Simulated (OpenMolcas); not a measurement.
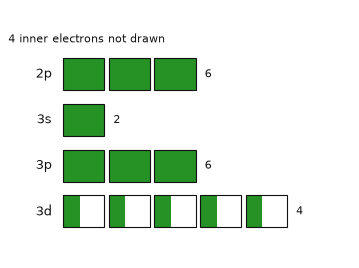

The outer shells of the leading configuration of the lowest level: a box for each of the 2l + 1 orbitals, shaded by the share of the shell that is filled, with the electron count at the right.

# Run report: Mn³⁺, multiconfigurational calculation (part 1 of 2)

System: Mn³⁺, among 5 point charges of −2 e at 1.89 Å, trigonal bipyramid (D3h), axial distortion 0.95, whose field is part of the energies.
Method: state-averaged CASSCF, active space 4 electrons in the shell 3d, basis ANO-RCC-VDZP, DKH2 scalar Hamiltonian, spin-orbit coupling by RASSI with atomic mean-field integrals (OpenMolcas).

Input file:
```
&GATEWAY
Coord
1

Mn 0.0 0.0 0.0
Basis=ANO-RCC-VDZP
Group=NoSym
NoMove
AngMom=0.0 0.0 0.0
AMFI
XField
5 Angstrom 0
1.890000 0.000000 0.000000 -2.000000
-0.945000 1.636788 0.000000 -2.000000
-0.945000 -1.636788 0.000000 -2.000000
0.000000 0.000000 1.795500 -2.000000
0.000000 0.000000 -1.795500 -2.000000
&SEWARD
&RASSCF
FileOrb=start.orb
Symmetry=1
Spin=5
nActEl=4 0 0
Inactive=9
Ras2=5
CIRoot=5 5 1
SDav=5
CIMx=300
Iter=120 100
PrWF=0.3
OrbListing=Nothing
MaxOrb=0
>>> COPY $Project.JobIph JOB001
&RASSCF
FileOrb=start.orb
Symmetry=1
Spin=3
nActEl=4 0 0
Inactive=9
Ras2=5
CIRoot=45 45 1
SDav=45
CIMx=300
Iter=120 100
PrWF=0.3
OrbListing=Nothing
MaxOrb=0
>>> COPY $Project.JobIph JOB002
&RASSCF
FileOrb=start.orb
Symmetry=1
Spin=1
nActEl=4 0 0
Inactive=9
Ras2=5
CIRoot=50 50 1
SDav=50
CIMx=300
Iter=120 100
PrWF=0.3
OrbListing=Nothing
MaxOrb=0
>>> COPY $Project.JobIph JOB003
&RASSI
NrOfJobIphs=3 5 45 50
1 2 3 4 5
1 2 3 4 5 6 7 8 9 10 11 12 13 14 15 16 17 18 19 20 21 22 23 24 25 26 27
28 29 30 31 32 33 34 35 36 37 38 39 40 41 42 43 44 45
1 2 3 4 5 6 7 8 9 10 11 12 13 14 15 16 17 18 19 20 21 22 23 24 25 26 27
28 29 30 31 32 33 34 35 36 37 38 39 40 41 42 43 44 45 46 47 48 49 50
IphNames
JOB001
JOB002
JOB003
EJob
SpinOrbit
DIPRint=1.0
SOCoupling=1000.0
Subsets=2
Property=9
'ANGMOM' 1 'ANGMOM' 2 'ANGMOM' 3 'MLTPL  1' 1 'MLTPL  1' 2 'MLTPL  1' 3
'AMFI' 1 'AMFI' 2 'AMFI' 3
SOProperty=3
'ANGMOM' 1 'ANGMOM' 2 'ANGMOM' 3
```

The file start.orb holds starting orbitals from an earlier step. A driver script formed the levels outside the program, from RASSI's spin-orbit matrix and the active-space energies, averaged over the components of each term or state.

Hardware: 1 CPU thread, shared host.

Launched with:
```bash
OMP_NUM_THREADS=1 MOLCAS_MEM=1689 MOLCAS_PROJECT=a pymolcas a.inp > a.log  # once for each step of the input, in one work folder
```

Log (extracts):
```
--- SEWARD ---
Basis set label: MN.ANO-RCC...5S4P2D1F.

      Electronic valence basis set:
      ------------------
      Associated Effective Charge  25.000000 au
      Associated Actual Charge     25.000000 au
      Nuclear Model: Point charge

      Shell  nPrim  nBasis  Cartesian Spherical Contaminant
         s      21       5        X
         p      15       4        X
         d      10       2                 X
         f       6       1                 X
                  Relativistic Douglas-Kroll-Hess integrals:
                    - DKH order of Hamiltonian: 2
                    - DKH order of Properties : 0
                  Atomic mean-field integrals
--- RASSCF ---
Wave function specifications:
      -----------------------------

      Number of closed shell electrons          18
      Number of electrons in active shells       4
      Max number of holes in RAS1 space          0
      Max nr of electrons in RAS3 space          0
      Number of inactive orbitals                9
      Number of active orbitals                  5
      Number of secondary orbitals              20
      Spin quantum number                      2.0
      State symmetry                             1
Orbital specifications:
      -----------------------

      Symmetry species                           1
                                                 a
      Frozen orbitals                            0
      Inactive orbitals                          9
      Active orbitals                            5
      RAS1 orbitals                              0
      RAS2 orbitals                              5
      RAS3 orbitals                              0
      Secondary orbitals                        20
      Deleted orbitals                           0
      Number of basis functions                 34
      Number of CSFs                             5
      Number of root(s) required                 5
      Iter CI   SX   CI       RASSCF       Energy    max ROT     max BLB   max BLB  Level Ln srch  Step   QN
          iter iter root      energy       change     param      element    value   shift minimum  type update
 Nr of preliminary CI iterations:   1
      Total energies have been shifted. Add                -1000.00 au
        1   1    8    0  -163.80891047    0.00E+00  -1.81E-01*   9  22 1 -3.51E-01*  0.15   0.00    SX    NO
        2   1    9    0  -163.96868238   -1.60E-01* -4.30E-02    7  20 1  2.07E-01*  0.40   0.00    SX    NO
        3   1    8    0  -163.98571384   -1.70E-02*  1.83E-02    9  22 1 -4.97E-02*  0.31   0.00    SX    NO
        4   1    8    0  -163.98747811   -1.76E-03* -6.50E-03    7  20 1  2.32E-02*  0.34   0.00    SX    NO
        5   1    8    0  -163.98774729   -2.69E-04* -1.88E-03    9  22 1 -8.16E-03*  0.33   0.73    QN   YES
        6   1    6    0  -163.98779193   -4.46E-05*  1.26E-04    8  10 1 -2.03E-04*  0.33   1.01    QN   YES
        7   1    5    0  -163.98779204   -1.05E-07* -5.28E-05    8  10 1 -7.71E-05   0.33   1.40    QN   YES
        8   1    4    0  -163.98779205   -1.10E-08* -2.75E-06    8  10 1 -8.00E-06   0.33   1.02    QN   YES
        9   1    3    0  -163.98779205   -8.46E-11   1.17E-06    7  14 1  2.23E-06   0.33   1.41    QN   YES
      Convergence after  9 iterations
       10   1    3    0  -163.98779205   -9.55E-12   1.17E-06    9  22 1  1.67E-07   0.33   1.41    QN   YES
      Natural orbitals and occupation numbers for root  1
      sym 1:   1.000000   1.000000   0.000000   1.000000   1.000000
      Natural orbitals and occupation numbers for root  2
      sym 1:   1.000000   0.000000   1.000000   1.000000   1.000000
      Natural orbitals and occupation numbers for root  3
      sym 1:   1.000000  -0.000000   1.000000   1.000000   1.000000
::    RASSCF root number  1 Total energy:  -1164.01321485
::    RASSCF root number  2 Total energy:  -1163.98648223
::    RASSCF root number  3 Total energy:  -1163.98648223
::    RASSCF root number  4 Total energy:  -1163.97639047
::    RASSCF root number  5 Total energy:  -1163.97639047
--- RASSCF ---
Wave function specifications:
      -----------------------------

      Number of closed shell electrons          18
      Number of electrons in active shells       4
      Max number of holes in RAS1 space          0
      Max nr of electrons in RAS3 space          0
      Number of inactive orbitals                9
      Number of active orbitals                  5
      Number of secondary orbitals              20
      Spin quantum number                      1.0
      State symmetry                             1
Orbital specifications:
      -----------------------

      Symmetry species                           1
                                                 a
      Frozen orbitals                            0
      Inactive orbitals                          9
      Active orbitals                            5
      RAS1 orbitals                              0
      RAS2 orbitals                              5
      RAS3 orbitals                              0
      Secondary orbitals                        20
      Deleted orbitals                           0
      Number of basis functions                 34
      Number of CSFs                            45
      Number of root(s) required                45
      Iter CI   SX   CI       RASSCF       Energy    max ROT     max BLB   max BLB  Level Ln srch  Step   QN
          iter iter root      energy       change     param      element    value   shift minimum  type update
 Nr of preliminary CI iterations:   1
      Total energies have been shifted. Add                -1000.00 au
        1   1    8    0  -163.82473068    0.00E+00  -1.55E-02   14  27 1 -1.76E-02*  0.31   0.00    SX    NO
        2   1    8    0  -163.82595433   -1.22E-03*  2.52E-03    9  22 1 -1.87E-02*  0.29   0.00    SX    NO
        3   1    7    0  -163.82607282   -1.18E-04*  1.91E-03    8  21 1  3.58E-03*  0.30   0.00    SX    NO
        4   1    7    0  -163.82608881   -1.60E-05*  5.81E-04    9  22 1 -2.38E-03*  0.29   0.00    SX    NO
        5   1    7    0  -163.82609126   -2.46E-06*  2.02E-04    7  20 1  7.73E-04*  0.30   0.72    QN   YES
        6   1    5    0  -163.82609175   -4.82E-07*  1.61E-05    9  22 1 -2.80E-05   0.30   1.01    QN   YES
        7   1    4    0  -163.82609175   -2.04E-09   7.08E-06    9  22 1 -9.32E-06   0.30   1.33    QN   YES
      Convergence after  7 iterations
        8   1    4    0  -163.82609175   -1.52E-10   7.08E-06    8  21 1  5.58E-07   0.30   1.33    QN   YES
      Natural orbitals and occupation numbers for root  1
      sym 1:   0.079280   0.999910   0.960357   1.000090   0.960364
      Natural orbitals and occupation numbers for root  2
      sym 1:   0.079280   1.000090   0.960362   0.999910   0.960359
      Natural orbitals and occupation numbers for root  3
      sym 1:   0.055902   1.169092   0.802957   1.169092   0.802957
::    RASSCF root number  1 Total energy:  -1163.90137698
::    RASSCF root number  2 Total energy:  -1163.90137698
::    RASSCF root number  3 Total energy:  -1163.89982111
::    RASSCF root number  4 Total energy:  -1163.89969441
::    RASSCF root number  5 Total energy:  -1163.88971619
::    RASSCF root number  6 Total energy:  -1163.88971619
::    RASSCF root number  7 Total energy:  -1163.88707666
::    RASSCF root number  8 Total energy:  -1163.88352929
::    RASSCF root number  9 Total energy:  -1163.88352929
::    RASSCF root number 10 Total energy:  -1163.88159046
::    RASSCF root number 11 Total energy:  -1163.88159046
::    RASSCF root number 12 Total energy:  -1163.87711297
::    RASSCF root number 13 Total energy:  -1163.87312391
::    RASSCF root number 14 Total energy:  -1163.87312391
::    RASSCF root number 15 Total energy:  -1163.87216988
::    RASSCF root number 16 Total energy:  -1163.86969483
::    RASSCF root number 17 Total energy:  -1163.86969483
::    RASSCF root number 18 Total energy:  -1163.86798541
::    RASSCF root number 19 Total energy:  -1163.86798541
::    RASSCF root number 20 Total energy:  -1163.86633047
::    RASSCF root number 21 Total energy:  -1163.86628536
::    RASSCF root number 22 Total energy:  -1163.85593830
::    RASSCF root number 23 Total energy:  -1163.85593830
::    RASSCF root number 24 Total energy:  -1163.85031342
::    RASSCF root number 25 Total energy:  -1163.85031342
::    RASSCF root number 26 Total energy:  -1163.84868665
::    RASSCF root number 27 Total energy:  -1163.84868665
::    RASSCF root number 28 Total energy:  -1163.84159941
::    RASSCF root number 29 Total energy:  -1163.83498831
::    RASSCF root number 30 Total energy:  -1163.83490412
--- RASSCF ---
Wave function specifications:
      -----------------------------

      Number of closed shell electrons          18
      Number of electrons in active shells       4
      Max number of holes in RAS1 space          0
      Max nr of electrons in RAS3 space          0
      Number of inactive orbitals                9
      Number of active orbitals                  5
      Number of secondary orbitals              20
      Spin quantum number                      0.0
      State symmetry                             1
Orbital specifications:
      -----------------------

      Symmetry species                           1
                                                 a
      Frozen orbitals                            0
      Inactive orbitals                          9
      Active orbitals                            5
      RAS1 orbitals                              0
      RAS2 orbitals                              5
      RAS3 orbitals                              0
      Secondary orbitals                        20
      Deleted orbitals                           0
      Number of basis functions                 34
      Number of CSFs                            50
      Number of root(s) required                50
      Iter CI   SX   CI       RASSCF       Energy    max ROT     max BLB   max BLB  Level Ln srch  Step   QN
          iter iter root      energy       change     param      element    value   shift minimum  type update
 Nr of preliminary CI iterations:   1
      Total energies have been shifted. Add                -1000.00 au
        1   1    7    0  -163.74592547    0.00E+00  -6.63E-03   11  24 1 -7.57E-03*  0.29   0.00    SX    NO
        2   1    8    0  -163.74623260   -3.07E-04* -1.14E-03    9  22 1 -9.62E-03*  0.28   0.00    SX    NO
        3   1    7    0  -163.74626410   -3.15E-05* -8.43E-04    7  20 1  1.99E-03*  0.29   0.00    SX    NO
        4   1    7    0  -163.74626863   -4.53E-06*  2.76E-04    9  22 1 -1.30E-03*  0.28   0.00    SX    NO
        5   1    7    0  -163.74626937   -7.46E-07* -9.39E-05    7  20 1  4.45E-04*  0.28   0.71    QN   YES
        6   1    5    0  -163.74626953   -1.57E-07*  1.28E-05    9  22 1 -1.46E-05   0.28   1.01    QN   YES
        7   1    4    0  -163.74626953   -7.03E-10   6.59E-06    9  22 1 -5.15E-06   0.28   1.40    QN   YES
      Convergence after  7 iterations
        8   1    4    0  -163.74626953   -7.64E-11   6.59E-06    7  20 1  5.15E-07   0.28   1.40    QN   YES
      Natural orbitals and occupation numbers for root  1
      sym 1:   0.999971   1.000028   1.000028   0.000001   0.999971
      Natural orbitals and occupation numbers for root  2
      sym 1:   0.999999   1.000000   1.000000   0.000002   0.999999
      Natural orbitals and occupation numbers for root  3
      sym 1:   0.758086   1.205987   1.205987   0.071854   0.758086
::    RASSCF root number  1 Total energy:  -1163.85582736
::    RASSCF root number  2 Total energy:  -1163.85582602
::    RASSCF root number  3 Total energy:  -1163.84531155
::    RASSCF root number  4 Total energy:  -1163.84213053
::    RASSCF root number  5 Total energy:  -1163.84213053
::    RASSCF root number  6 Total energy:  -1163.83816600
::    RASSCF root number  7 Total energy:  -1163.83803795
::    RASSCF root number  8 Total energy:  -1163.83621806
::    RASSCF root number  9 Total energy:  -1163.83621806
::    RASSCF root number 10 Total energy:  -1163.83010322
::    RASSCF root number 11 Total energy:  -1163.83010322
::    RASSCF root number 12 Total energy:  -1163.82783863
::    RASSCF root number 13 Total energy:  -1163.82783863
::    RASSCF root number 14 Total energy:  -1163.82633784
::    RASSCF root number 15 Total energy:  -1163.82633784
::    RASSCF root number 16 Total energy:  -1163.82124828
::    RASSCF root number 17 Total energy:  -1163.81862340
::    RASSCF root number 18 Total energy:  -1163.81843753
::    RASSCF root number 19 Total energy:  -1163.81288218
::    RASSCF root number 20 Total energy:  -1163.81288218
::    RASSCF root number 21 Total energy:  -1163.79578868
::    RASSCF root number 22 Total energy:  -1163.79578868
::    RASSCF root number 23 Total energy:  -1163.79331187
::    RASSCF root number 24 Total energy:  -1163.79331187
::    RASSCF root number 25 Total energy:  -1163.78499347
::    RASSCF root number 26 Total energy:  -1163.77771093
::    RASSCF root number 27 Total energy:  -1163.77212857
::    RASSCF root number 28 Total energy:  -1163.77202629
::    RASSCF root number 29 Total energy:  -1163.77117862
::    RASSCF root number 30 Total energy:  -1163.77117862
```

(Continued in part 2.) Outcome of the run: converged.

Timing: the OpenMolcas run behind this needed 21 s on one thread (processor not recorded).
